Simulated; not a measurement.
# The (110) face of fcc Pd (8-atom slab): surface electronic structure, part 3 of 4

Aim: the bands that angle-resolved photoemission would see on the (110) face of fcc Pd (8-atom slab), and the vacuum level.

DFT, PBE, plane-wave PAW, default files, scalar-relativistic (the session's first sound run).

So far, work function, upper face (eV): step 3 (relaxation) 4.77.

## Step 4: Layer-resolved bands, DOS and potential (continued)

Regions along c: top from 14.7 to 20.7 Å, middle from 9.8 to 13.8 Å.

States with weight above 0.08 nearest the zero at X of the zone, within the window kept, -6.7 to 2.9 eV (levels that the program groups as degenerate share a row):

```
E (eV)  weight, total  weight, top  weight, middle
 -1.32           2.00         0.58            0.50
 -1.02           2.00         0.50            0.66
 -0.53           2.00         0.28            0.93
 -0.33           2.00         0.50            0.68
 -0.22           2.00         0.42            1.06
 -0.15           2.00         0.59            0.66
 -0.06           2.00         0.76            0.36
  0.08           2.00         0.63            0.41
  0.49           2.00         0.54            0.73
  1.24           2.00         0.57            0.57
```

States with weight above 0.08 nearest the zero at Y of the zone, within the window kept, -6.7 to 2.9 eV (levels that the program groups as degenerate share a row):

```
E (eV)  weight, total  weight, top  weight, middle
 -1.70           2.00         0.48            0.66
 -1.06           2.00         0.32            0.92
 -1.03           2.00         0.66            0.57
 -0.91           2.00         0.63            0.61
 -0.50           2.00         0.59            0.74
 -0.38           2.00         0.57            0.67
 -0.14           2.00         0.45            0.73
 -0.06           2.00         0.73            0.31
  0.09           2.00         0.39            0.76
  0.24           2.00         0.38            0.89
```

States with weight above 0.08 nearest the zero at S of the zone, within the window kept, -6.7 to 2.9 eV (levels that the program groups as degenerate share a row):

```
E (eV)  weight, total  weight, top  weight, middle
 -1.92           2.00         0.56            0.51
 -1.43           2.00         0.69            0.46
 -1.36           2.00         0.58            0.77
 -1.09           2.00         0.57            0.42
 -0.46           2.00         0.49            0.75
 -0.07           2.00         0.19            1.33
 -0.01           2.00         0.55            0.52
  0.05           2.00         0.80            0.21
  0.15           2.00         0.53            0.64
  1.93           2.00         0.46            0.80
```

The largest force component on a free atom is 0.018 eV/Å, so the atoms are at rest for these settings too. At the Fermi level the DOS is 19.35 states/eV a cell, and on the broadened curves Pd 4d holds 95 % of the total there.

## Step 5: With spin–orbit coupling

This step: DFT, PBE, plane-wave PAW, default files, with spin-orbit coupling.

Spin–orbit coupling splits and shifts levels of heavy atoms, so the bands are solved again with spinors.

input.yaml reads:

```yaml
crystal:
  lattice:
    - [3.893, 0.0, 0.0]
    - [0.0, 2.7527666992, 0.0]
    - [0.0, 0.0, 23.6346834471]
  atoms:
    - { symbol: Pd, position: [1.0, 0.0, 0.7058062962] }
    - { symbol: Pd, position: [0.5, 0.5, 0.6505229055] }
    - { symbol: Pd, position: [1.0, 0.0, 0.5894327341] }
    - { symbol: Pd, position: [0.5, 0.5, 0.529117871] }
    - { symbol: Pd, position: [1.0, 0.0, 0.470882129] }
    - { symbol: Pd, position: [0.5, 0.5, 0.4105672659] }
    - { symbol: Pd, position: [1.0, 0.0, 0.3494770945] }
    - { symbol: Pd, position: [0.5, 0.5, 0.2941937038] }
kpoints:
  mp_grid: { grid: [10, 14, 1] }
  band_path:
    path:
      - [0.5, 0.0, 0.0]
      - [0.0, 0.0, 0.0]
      - [0.0, 0.5, 0.0]
      - [0.5, 0.5, 0.0]
      - [0.5, 0.0, 0.0]
    npoints: 15
scf:
  occupations: { method: fermi_dirac, width: 0.05 }
  n_extra_bands: 18
hamiltonian:
  xc: pbe
  pseudopotentials: { kind: paw_fr }
output:
  forces: true
  write_potential: true
  volumetric_format: []
  fatbands: true
magnetization:
  noncollinear: true
  spin_orbit: true
```

The run is started by

```
> dft run input.yaml --threads 8 --pin off --max-ram 20480MiB --backend cpu --events-out ev --progress --plain --runs-dir out
```

Numbers of over 12 decimals in the logs are rounded to 6 here.

What it wrote:

```text
[...]
non-collinear run that drives no moment, with spin-orbit: no starting moment large enough to seed its density (crystal.atoms[].spin), no starting occupations that ask for one, no magnetisation constraint and no magnetic field, so the semilocal B_xc is pinned to zero
Crystal: 8 atoms, lattice volume = 253.282 Å³
Basis set: ecut = 420 eV, 4959 PW (Γ), exchange–correlation on 54×40×320 points (8 copies of the dense FFT grid, shifted against one another)
Bands: 162, of which v1, the nominal top of the filled ones, is band 144 counted from 1 (143 counted from 0)
Symmetry: 8 space group operations + 8 with time reversal
[...]
k-points: 48 of 140
Projection manifold: j_resolved (fully-relativistic pseudo-atomic orbitals)
[...]
SCF iter   1: F=—  HF=-55804.815603 eV  |F-HF|=—  |Δ(HF+E_count)|=         —  Δρ=1.09e-1  dr2=4.04e1  dr2_m=0.00e0 (ungated)  ethr=3.10e-3  |M|=0.00e0 ∫|m|=0.00e0 μB  |m|>n=0.0e0 m-floor=0.0e0 τ_xc=0.0e0  β_m=1.00  ⟨swp⟩=11.1  Hψ=23924  notcnv=0  defer=60
[...]
spin=Noncollinear: LDOS preconditioning applied to the charge; magnetization (m_x, m_y, m_z) channels mix plain (no charge-response kernel on spin).
SCF iter   2: F=—  HF=-55805.710592 eV  |F-HF|=—  |Δ(HF+E_count)|=   8.95e-1  Δρ=1.19e-1  dr2=3.18e1  dr2_m=0.00e0 (ungated)  ethr=3.10e-3  |M|=0.00e0 ∫|m|=0.00e0 μB  |m|>n=0.0e0 m-floor=0.0e0 τ_xc=0.0e0  β_m=0.65  ⟨swp⟩=3.7  Hψ=10641  notcnv=0  defer=238
[...]
SCF iter  13: F=-55797.252968 eV  HF=-55797.252968 eV  |F-HF|=1.53e-8  |Δ(HF+E_count)|=   8.54e-9  Δρ=3.98e-6  dr2=7.19e-8  dr2_m=0.00e0 (ungated)  ethr=6.94e-11  |M|=0.00e0 ∫|m|=0.00e0 μB  |m|>n=0.0e0 m-floor=0.0e0 τ_xc=0.0e0  ⟨swp⟩=17.5  Hψ=29079  notcnv=0
SCF 1 converged in 13 iterations: F = -55797.252968 eV  dr2 = 7.19e-8
[...]
SCF converged after 13 iterations
Magnetization: |M| = 0.0000 μB,  M = (+0.0000, +0.0000, +0.0000) μB
Absolute magnetization: 0.0000 μB (∫|m|)
  site 0: m = (+0.0000, +0.0000, +0.0000) μB, |m| = 0.0000 μB  (R = 1.12 Å)
  site 1: m = (+0.0000, +0.0000, +0.0000) μB, |m| = 0.0000 μB  (R = 1.12 Å)
  site 2: m = (+0.0000, +0.0000, +0.0000) μB, |m| = 0.0000 μB  (R = 1.13 Å)
  site 3: m = (+0.0000, +0.0000, +0.0000) μB, |m| = 0.0000 μB  (R = 1.14 Å)
  site 4: m = (+0.0000, +0.0000, +0.0000) μB, |m| = 0.0000 μB  (R = 1.14 Å)
  site 5: m = (+0.0000, +0.0000, +0.0000) μB, |m| = 0.0000 μB  (R = 1.13 Å)
  site 6: m = (+0.0000, +0.0000, +0.0000) μB, |m| = 0.0000 μB  (R = 1.12 Å)
  site 7: m = (+0.0000, +0.0000, +0.0000) μB, |m| = 0.0000 μB  (R = 1.12 Å)
Free energy (F): -55797.252968 eV
[...]
Internal energy: -55797.097398 eV  (E = F + TS)
E sigma→0 (E₀):  -55797.175183 eV
Entropy (-TS):   -0.155570 eV (-19.446 meV/atom)
Fermi energy:    6.679417 eV
[...]
--- Forces (eV/Å), atoms counted from 1 ---
  atom   1  Pd     0.00000000     0.00000000     0.00377032
  atom   2  Pd     0.00000000     0.00000000     0.01104271
  atom   3  Pd     0.00000000     0.00000000    -0.01007394
  atom   4  Pd     0.00000000     0.00000000     0.14924690
  atom   5  Pd    -0.00000000     0.00000000    -0.14924690
  atom   6  Pd     0.00000000     0.00000000     0.01007394
  atom   7  Pd     0.00000000     0.00000000    -0.01104271
  atom   8  Pd     0.00000000     0.00000000    -0.00377032
  max |Σ_I F_I| component: 7.81e-18 eV/Å
--- Band table (eV; the first three rows and the last of 48) ---
  k-point 0: bands = [... 140 lower, 6.4507, 6.4507, 6.4910, 6.4910, 6.6033, 6.6033, 6.8292, 6.8292, ... 14 higher]
  k-point 1: bands = [... 140 lower, 6.3637, 6.3637, 6.4633, 6.4633, 6.5997, 6.5997, 6.7928, 6.7928, ... 14 higher]
  k-point 2: bands = [... 140 lower, 6.3534, 6.3534, 6.3661, 6.3661, 6.4863, 6.4863, 6.8277, 6.8277, ... 14 higher]
  k-point 47: bands = [... 140 lower, 6.8154, 6.8154, 6.8154, 6.8154, 8.5752, 8.5752, 8.5752, 8.5752, ... 14 higher]
```

The job ended after 4.6 min (8 threads of Arm Neoverse V2, shared host; peak memory 5.1 GiB; 36 min of CPU time).

This step gave:

```yaml
free_energy: -55797.2530 eV
energy_at_zero_smearing: -55797.1752 eV
smearing_term_ts: 0.1556 eV
fermi_energy: 6.679 eV
work_function_upper_face: 4.762 eV
work_function_lower_face: 4.762 eV
```

Electronic bands along the path, in eV, zero at the Fermi level; # counts the bands kept:

```
point    #69    #70    #71    #72    #77    #78    #79    #80
    X  -0.29  -0.29  -0.29  -0.29  -0.06  -0.06  -0.06  -0.06
    Γ  -0.59  -0.59  -0.40  -0.40  -0.08  -0.08   0.15   0.15
    Y   0.03   0.03   0.03   0.03   2.47   2.47   2.47   2.47
    S   0.05   0.05   0.05   0.05   1.90   1.90   1.90   1.90
    X  -0.29  -0.29  -0.29  -0.29  -0.06  -0.06  -0.06  -0.06
```

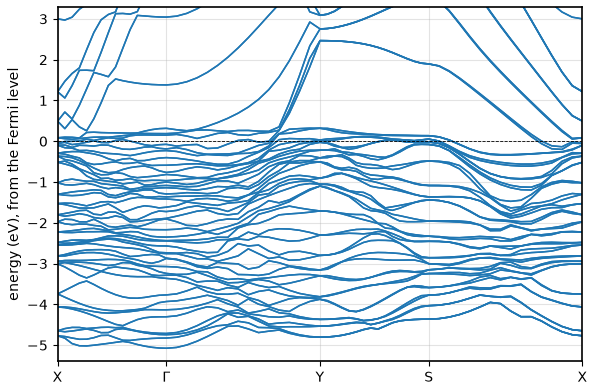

Electronic bands along the path.

The two runs compared:

```
                      quantity  this run  base run  difference
work function, upper face (eV)    4.7619    4.7698    -0.00790
work function, lower face (eV)    4.7619    4.7698    -0.00790
```

Of the bands kept, 16 cross the Fermi level on this path (spinor bands, one electron each).

(Part 3 of 4 ends here.)

[Logs are printed without paths, hosts, clocks, repeated set-up lines and the standing remarks that a program may print on its own settings, such as how far it seeks lower states.]

[Hosts, paths, dates, database ids (printed as entryN), source tags and the programs' standing remarks are cut or masked in the printed files.]

[Maps of the electrostatic potential energy from the program leave out the sawtooth potential of an applied field or a dipole correction, so their vacuum need not be flat; work functions include it.]
